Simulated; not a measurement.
## AlFe$_{3}$: single-point calculation

AlFe$_{3}$ (Fm-3m, 4 atoms in the cell), computed with DFT LDA, scalar-relativistic, plane waves, PAW, spin-polarised.

The structure derives from a Materials Project entry. Figures and captions count atoms from 1; the log counts them from 0 in places.

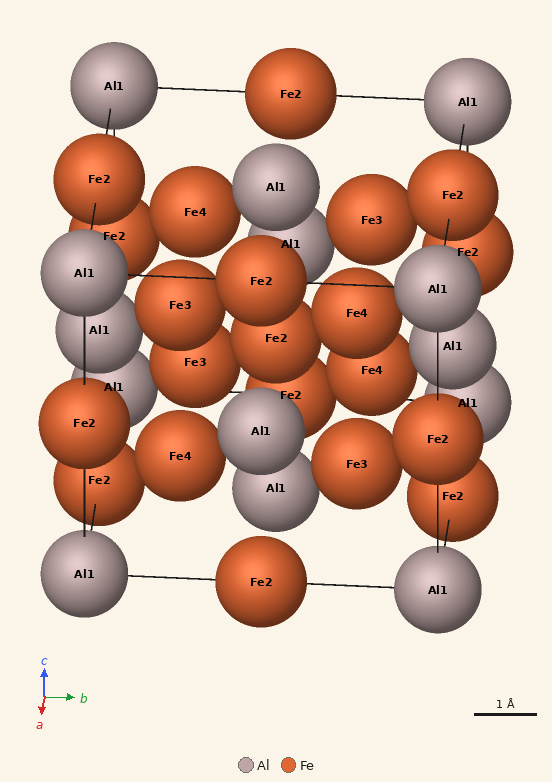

The structure (spheres-only view of the cell 4 times as large as that of the calculation, set on its symmetry axes, seen at an oblique angle; atoms are numbered from 1 in the order of the input).

Summary

```json
{"quantity": "outcome", "value": "converged"}
{"quantity": "space group (tolerance 0.01 Å)", "value": "Fm-3m (225)"}
{"quantity": "electrons treated", "value": "51"}
{"quantity": "free energy", "value": "−13773.2942 eV"}
{"quantity": "Fermi energy", "value": "15.283 eV"}
{"quantity": "gap on the k-point mesh", "value": "none (metallic)"}
{"quantity": "net moment of the cell", "value": "5.88 μB"}
{"quantity": "integrated absolute moment", "value": "6.34 μB"}
{"quantity": "pressure", "value": "−16.81 GPa"}
{"quantity": "largest force (length of the vector)", "value": "under 0.001 eV/Å"}
{"quantity": "hardware", "value": "2 threads of Arm Neoverse N1, 98 GiB of memory available, shared host"}
{"quantity": "wall time", "value": "36 s (CPU time 71 s)"}
{"quantity": "peak memory", "value": "0.46 GiB"}
```

Remarks

The cell is under a tension of 16.8 GPa at this level, so it is not at its equilibrium volume.

The input
```yaml
crystal:
  lattice:
    - [0.0, 2.8871421494, 2.8871421494]
    - [2.8871421494, 0.0, 2.8871421494]
    - [2.8871421494, 2.8871421494, 0.0]
  atoms:
    - { symbol: Al, position: [0.0, 0.0, 0.0], spin: -0.09 }
    - { symbol: Fe, position: [0.5, 0.5, 0.5], spin: 2.41 }
    - { symbol: Fe, position: [0.25, 0.25, 0.25], spin: 1.92 }
    - { symbol: Fe, position: [0.75, 0.75, 0.75], spin: 1.92 }
magnetization:
  spin_polarized: true
basis:
  ecutwfc: 420
  fft_grid_basis: typed
kpoints:
  mp_grid: { grid: [10, 10, 10] }
hamiltonian:
  xc: lda
  pseudopotentials: { kind: paw }
scf:
  occupations: { method: gaussian, width: 0.05 }
output:
  forces: true
  stress: true
  eigenvalues: true
  bader: true
  write_density: true
  volumetric_format: npy
  populations: true
```

Command:
```bash
dft run input.yaml --threads 2 --pin off --max-ram 4096MiB --backend cpu --events-out ev --progress --plain --runs-dir out
```

The program's output
```
Engine: dft, aarch64-unknown-linux-gnu
Pseudopotentials: kind: paw
Pseudopotential: Al, paw, valence charge 3, recommended cutoff 420 eV (normal), Al.paw
Pseudopotential: Fe, paw, valence charge 16, recommended cutoff 420 eV (normal), Fe.paw
Functional definition: SPW92
  exchange = slater_x
  correlation = pw_c
Crystal: 4 atoms, lattice volume = 48.132 Å³
Basis set: ecut = 420 eV, 941 PW (Γ)
Bands: 35, of which v1, the nominal top of the filled ones, is band 26 counted from 1 (25 counted from 0)
Symmetry: 48 space group operations
Space group: Fm-3m (ITA 225), of the structure as read, at distance tolerance 3.6e-5 Å
Magnetic group: BNS 225.116 (UNI 1618), of the structure as read, at distance tolerance 3.6e-5 Å
k-points: 47 of 1000
Non-local potential: Al, projectors of the file, l = 0: 2, l = 1: 2, l = 2: 1
Non-local potential: Fe, projectors of the file, l = 0: 3, l = 1: 2, l = 2: 3, l = 3: 1
PAW form: soft (Blöchl's): semilocal exchange-correlation on the pseudo side does not see the compensation charge
PAW frozen core: Al, regenerated for the run's functional, and the local potential with it (the file was generated under x = pbe(κ = 0.804, μ = 0.2195149727645171), c = pbe(β = 0.06672455060314922))
PAW frozen core: Fe, regenerated for the run's functional, and the local potential with it (the file was generated under x = pbe(κ = 0.804, μ = 0.2195149727645171), c = pbe(β = 0.06672455060314922))
PAW one-centre angular grid: Al, 110 points (default); XC on 64 Gauss nodes
PAW one-centre angular grid: Fe, 590 points (default); XC on 64 Gauss nodes
Initial density: superposition of atomic densities (chi_scale 0.1, normalization cell)
Starting moments: Σ|m| = 6.34 μB on 4 of 4 sites
Initial wavefunctions: pseudopotential atomic-orbital guess
Functional: x = slater, c = lda
SCF iter   1: F=—  HF=-13771.073199 eV  |F-HF|=—  |Δ(HF+E_count)|=         —  Δρ=6.40e-2 (↑6.40e-2 ↓5.24e-2)  dr2=3.54e0  dr2_m=2.17e-1  M=5.126 μB ∫|m|=5.353 μB  β_m=0.30  ethr=3.10e-3  ⟨swp⟩=5.4  Hψ=11259  notcnv=0
Mixer restart at iter 1: flushing history
preconditioner: auto → Kerker (q_TF=auto, 2.755 Å⁻¹)  [metal: Δε(μ)=0.005 eV  Ē_g=6.554 eV  σ=0.050 eV  W_gap=0.05  n_scr=14 (ndim 8)  ℏωp=27.8 eV  f_vac=0.000  D(μ)=5.02/eV (n_scr^D=58)]
spin=Collinear: Kerker preconditioning applied to the charge; magnetization (m = ρ↑ − ρ↓) channel mixes plain (no charge-response kernel on spin).
SCF iter   2: F=—  HF=-13770.680250 eV  |F-HF|=—  |Δ(HF+E_count)|=   3.93e-1  Δρ=3.75e-2 (↑1.54e-2 ↓3.75e-2)  dr2=3.82e-1  dr2_m=2.59e-1  M=5.852 μB ∫|m|=6.152 μB  β_m=0.34  ethr=3.10e-3  ⟨swp⟩=2.3  Hψ=5584  notcnv=0  defer=266
SCF iter   3: F=—  HF=-13771.759032 eV  |F-HF|=—  |Δ(HF+E_count)|=    1.08e0  Δρ=2.36e-2 (↑2.10e-2 ↓2.36e-2)  dr2=2.07e-1  dr2_m=1.87e-1  M=5.930 μB ∫|m|=6.278 μB  β_m=0.67  ethr=7.50e-4  ⟨swp⟩=2.0  Hψ=3860  notcnv=0  defer=267
SCF iter   4: F=—  HF=-13773.262114 eV  |F-HF|=—  |Δ(HF+E_count)|=    1.50e0  Δρ=1.35e-2 (↑1.35e-2 ↓4.37e-3)  dr2=1.49e-1  dr2_m=2.11e-2  M=5.913 μB ∫|m|=6.351 μB  β_m=0.83  ethr=4.05e-4  ⟨swp⟩=3.4  Hψ=6067  notcnv=0  defer=267
SCF iter   5: F=—  HF=-13773.288618 eV  |F-HF|=—  |Δ(HF+E_count)|=   2.65e-2  Δρ=1.45e-3 (↑1.45e-3 ↓1.19e-3)  dr2=3.42e-3  dr2_m=3.50e-4  M=5.865 μB ∫|m|=6.326 μB  β_m=0.84  ethr=2.92e-4  ⟨swp⟩=3.0  Hψ=5704  notcnv=0  defer=251
SCF iter   6: F=—  HF=-13773.291183 eV  |F-HF|=—  |Δ(HF+E_count)|=   2.56e-3  Δρ=4.65e-3 (↑4.65e-3 ↓2.39e-3)  dr2=1.61e-2  dr2_m=5.84e-4  M=5.844 μB ∫|m|=6.302 μB  β_m=0.84  ethr=6.71e-6  ⟨swp⟩=2.0  Hψ=6371  notcnv=0  defer=251
SCF iter   7: F=—  HF=-13773.293538 eV  |F-HF|=—  |Δ(HF+E_count)|=   2.36e-3  Δρ=1.44e-3 (↑1.44e-3 ↓5.36e-4)  dr2=1.23e-3  dr2_m=1.71e-4  M=5.870 μB ∫|m|=6.329 μB  β_m=0.73  ethr=6.71e-6  ⟨swp⟩=2.0  Hψ=5938  notcnv=0  defer=251
SCF iter   8: F=—  HF=-13773.293927 eV  |F-HF|=—  |Δ(HF+E_count)|=   3.89e-4  Δρ=6.62e-4 (↑6.62e-4 ↓2.39e-4)  dr2=2.81e-4  dr2_m=3.28e-5  M=5.876 μB ∫|m|=6.334 μB  β_m=0.67  ethr=2.41e-6  ⟨swp⟩=2.1  Hψ=5305  notcnv=0  defer=251
SCF iter   9: F=—  HF=-13773.294189 eV  |F-HF|=—  |Δ(HF+E_count)|=   2.62e-4  Δρ=1.73e-4 (↑1.73e-4 ↓9.40e-5)  dr2=2.10e-5  dr2_m=3.26e-6  M=5.878 μB ∫|m|=6.335 μB  β_m=0.84  ethr=5.51e-7  ⟨swp⟩=2.0  Hψ=4355  notcnv=0  defer=251
SCF iter  10: F=—  HF=-13773.294203 eV  |F-HF|=—  |Δ(HF+E_count)|=   1.37e-5  Δρ=2.96e-5 (↑1.67e-5 ↓2.96e-5)  dr2=6.13e-7  dr2_m=9.29e-8  M=5.879 μB ∫|m|=6.336 μB  β_m=0.92  ethr=4.12e-8  ⟨swp⟩=2.0  Hψ=4460  notcnv=0  defer=251
SCF iter  11: F=—  HF=-13773.294203 eV  |F-HF|=—  |Δ(HF+E_count)|=   4.19e-8  Δρ=8.82e-6 (↑8.82e-6 ↓4.79e-6)  dr2=3.21e-8  dr2_m=1.38e-8  M=5.879 μB ∫|m|=6.336 μB  β_m=0.96  ethr=1.20e-9  ⟨swp⟩=1.6  Hψ=3911  notcnv=0  defer=251
SCF iter  12: F=-13773.294203 eV  HF=-13773.294203 eV  |F-HF|=6.17e-8  |Δ(HF+E_count)|=   4.81e-9  Δρ=8.07e-6 (↑3.67e-6 ↓8.07e-6)  dr2=6.57e-8  dr2_m=2.39e-9  M=5.879 μB ∫|m|=6.336 μB  ethr=6.29e-11  ⟨swp⟩=6.8  Hψ=12056  notcnv=0
SCF 1 converged in 12 iterations: F = -13773.294203 eV  dr2 = 6.57e-8
  greatest PAW one-centre occupation: 1.003 electrons in one spin orbital (limit 2), on the Fe atom at site 1 (counted from 0), in its partial waves of l = 1
```

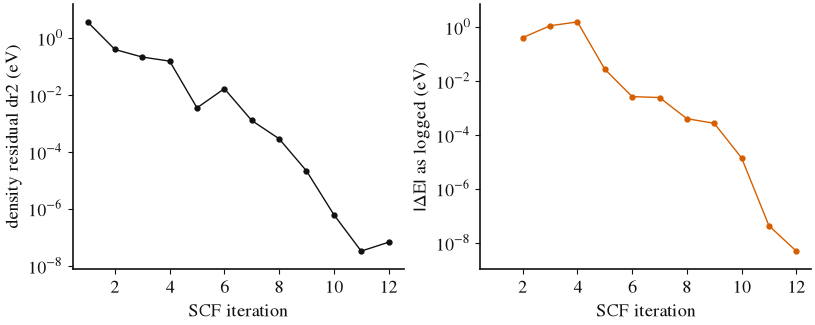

Convergence of the self-consistent field: density residual dr2 and size of the energy change against the SCF iteration. The residual falls unevenly and jumps up by a factor of two or more 2 times on the way down.

```
SCF converged after 12 iterations
Magnetization: 5.8792 μB (28.4396 up, 22.5604 down)
Absolute magnetization: 6.3362 μB (∫|ρ↑−ρ↓|, with the PAW one-centre terms)
Spin contamination: 0.1046 ħ² per cell (⟨S²⟩ above its minimum at these occupations)
Per-site moments (μB) at R_I (Å): [(-0.06673974058935303, 1.0313896088583474), (2.3747636639973453, 1.0313896088583476), (1.840624572148751, 1.0313896088583479), (1.840624572148751, 1.0313896088583474)]
Free energy (F): -13773.294203 eV
Harris-Foulkes:  -13773.294203 eV  (|F-HF|=6.17e-8)
Internal energy: -13773.289560 eV  (E = F + TS)
E sigma→0 (E₀):  -13773.291881 eV
Entropy (-TS):   -0.004643 eV (-1.161 meV/atom)
Fermi energy:    15.283427 eV
--- Per-component energies (eV) ---
  E_band       = -740.721123
  E_kinetic    = 1079.511568
  E_local      = -7480.083111  (includes V_loc(G=0)·N_el)
  E_nonlocal   = 678.845865
  E_hartree    = 3183.458147
  E_xc         = -391.370145
  E_vxc        = -484.861374  (∫ρ·V_xc dr)
  E_paw        = -4360.967397  (= ΣΔE_a)
  E_vpaw       = -901.044369  (= ΣTr[D̂ρ^β])
  E_aug_tail   = 0.002489  (compensation charges beyond the density's cutoff)
  E_ewald      = -6483.947300
  E_core_change = 1.260324  (= ΣΔE_core)
  E_smearing   = -0.004643  (= −TS)
  E_closure    = -0.000000  (closes the sum)
  Σ components = -13773.294203   (vs F -13773.294203, Δ=0.00e0)
--- Forces (eV/Å), atoms counted from 1 ---
  atom   1  Al    -0.00000000    -0.00000000     0.00000000
  atom   2  Fe     0.00000000    -0.00000000    -0.00000000
  atom   3  Fe     0.00000000     0.00000000     0.00000000
  atom   4  Fe     0.00000000    -0.00000000     0.00000000
  max |Σ_I F_I| component: 2.31e-17 eV/Å
--- Stress (GPa, compression-positive) ---
      -16.812304       0.000000       0.000000
       -0.000000     -16.812304       0.000000
        0.000000       0.000000     -16.812304
  P = ⅓ Tr σ = -16.8123 GPa (-168.123 kbar)
--- Band table (eV; the first three rows and the last of 94) ---
  k-point 0 ↑: bands = ["-72.0064", "-71.5033", "-71.4937", "-38.4456", "-38.4456", "-38.4456", "-37.9706", "-37.9706", "-37.9706", "-37.9099", "-37.9099", "-37.9099", "5.8238", "11.3968", "11.3968", "11.8318", "11.8318", "11.8318", "12.6034", "12.6034", "12.6034", "14.3751", "14.3751", "14.5338", "14.5338", "14.5338", "14.8986", "14.8986", "20.8900", "20.8900", "20.8900", "21.1581", "21.1581", "21.1581", "21.7581"]
  k-point 1 ↑: bands = ["-72.0061", "-71.5032", "-71.4940", "-38.4463", "-38.4463", "-38.4456", "-37.9690", "-37.9690", "-37.9673", "-37.9135", "-37.9108", "-37.9108", "5.9662", "11.3800", "11.3800", "11.7518", "11.9321", "11.9321", "12.5963", "12.5963", "12.5974", "14.3548", "14.3548", "14.4021", "14.4538", "14.4538", "14.9138", "14.9138", "19.3944", "20.4572", "20.4572", "21.2585", "21.5677", "21.5677", "22.5417"]
  k-point 2 ↑: bands = ["-72.0055", "-71.5029", "-71.4949", "-38.4482", "-38.4482", "-38.4455", "-37.9644", "-37.9644", "-37.9587", "-37.9229", "-37.9137", "-37.9137", "6.3858", "11.3823", "11.3823", "11.5323", "12.1443", "12.1443", "12.4832", "12.5985", "12.5985", "14.1342", "14.1885", "14.1885", "14.3854", "14.3854", "14.9103", "14.9103", "17.7104", "20.0592", "20.0592", "21.0482", "21.5296", "21.5296", "23.1947"]
  k-point 46 ↓: bands = ["-69.4372", "-69.4357", "-69.3142", "-36.0644", "-36.0237", "-35.9849", "-35.9839", "-35.9189", "-35.9173", "-35.7856", "-35.7639", "-35.7468", "9.7065", "10.9001", "11.5110", "11.9376", "13.6737", "14.0226", "14.1412", "14.2379", "14.7048", "14.9125", "15.1704", "15.6674", "16.3129", "16.4341", "16.5772", "16.6181", "17.0999", "17.1642", "17.1811", "22.7370", "22.8435", "24.5713", "24.6817"]
--- Löwdin populations: 4 sites ---
  site symbol       q [e]    m [muB]
     0     Al      3.6804    -0.2547
     1     Fe     15.5424     2.4339
     2     Fe     15.6315     1.9042
     3     Fe     15.6315     1.9042
  spilling = 0.010083 (of n_electrons = 51.000000)
--- Bader charges: 4 sites ---
  site symbol  charge [e]  shift [e]    m [muB]
     0     Al      1.3772     0.0002    -0.0933
     1     Fe     -0.0750     0.0001     2.3625
     2     Fe     -0.6511     0.0001     1.8051
     3     Fe     -0.6511     0.0001     1.8051
  estimated error of the sums over rays = 6.2e-4 e
```

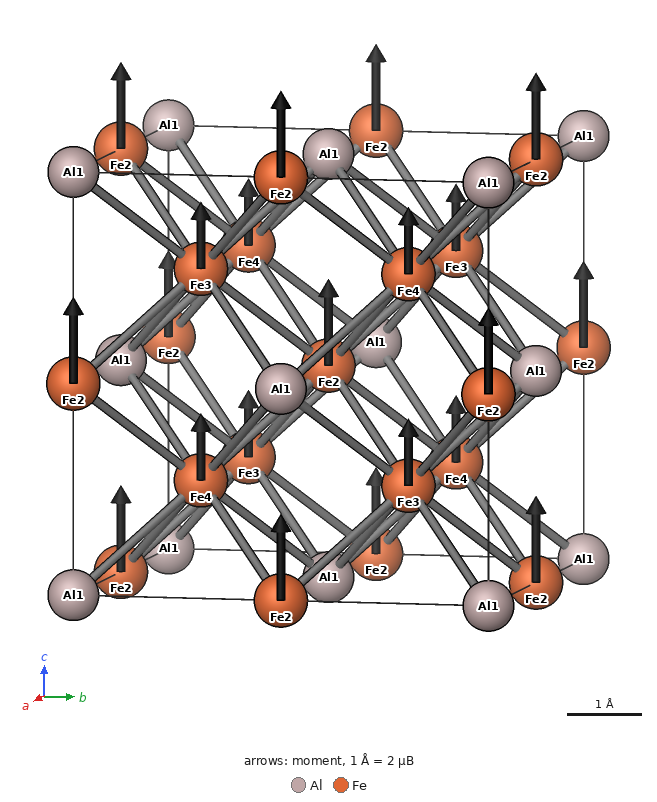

Magnetic moments of the sites as black arrows (ball-and-stick view of the cell 4 times as large as that of the calculation, set on its symmetry axes, seen slightly off an axis; atoms are numbered from 1 in the order of the input); small moments hardly show. The run is collinear, so the axis drawn is arbitrary. Site moments: Fe2 (2.37 μB); Fe3, Fe4 (1.84 μB); Al1 (−0.07 μB). They are counted near the atoms and needn't add up to the moment of the cell.

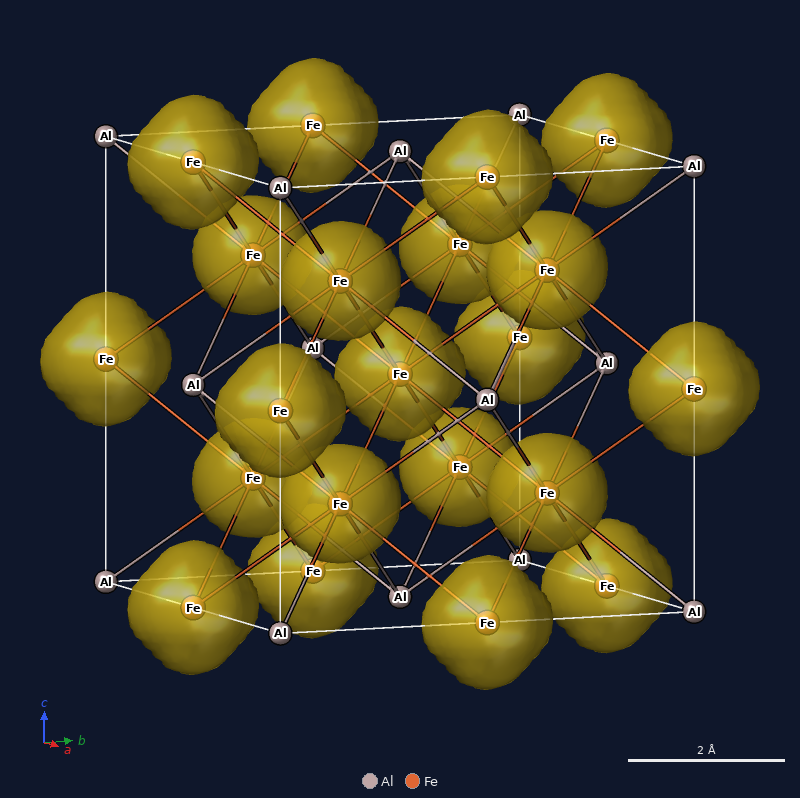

Isosurfaces of the magnetisation density (up minus down) at +0.2 (yellow) and −0.2 e/Å³ (cyan), seen slightly off an axis. Sticks mark near contacts. The outline is the cell set on symmetry axes. The cell of the calculation (4 atoms) carries 5.9 μB net. Only one sign reaches the isovalue. The fields are those of the smooth PAW valence density.

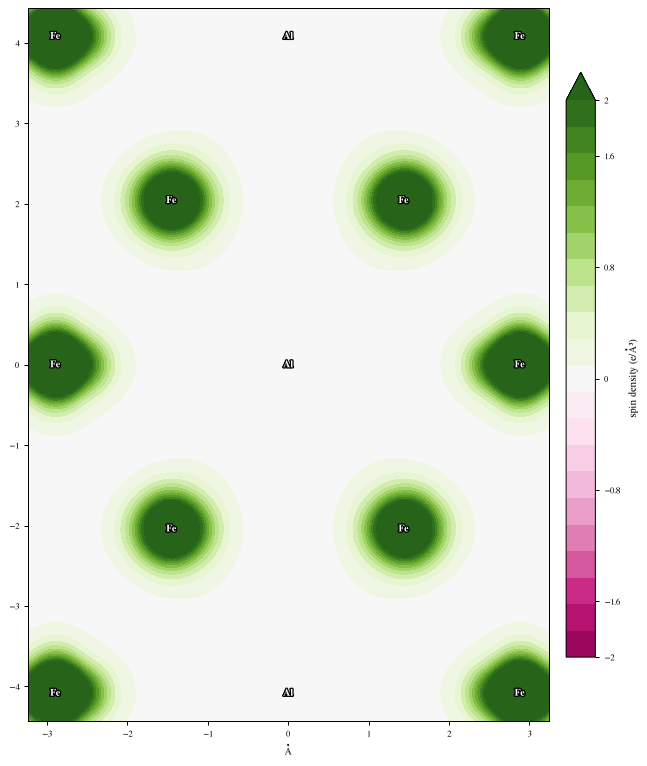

Spin density on the (110) plane of the conventional cell. Atoms in the plane: Al and Fe. The cell of the calculation (4 atoms) carries 5.9 μB net.
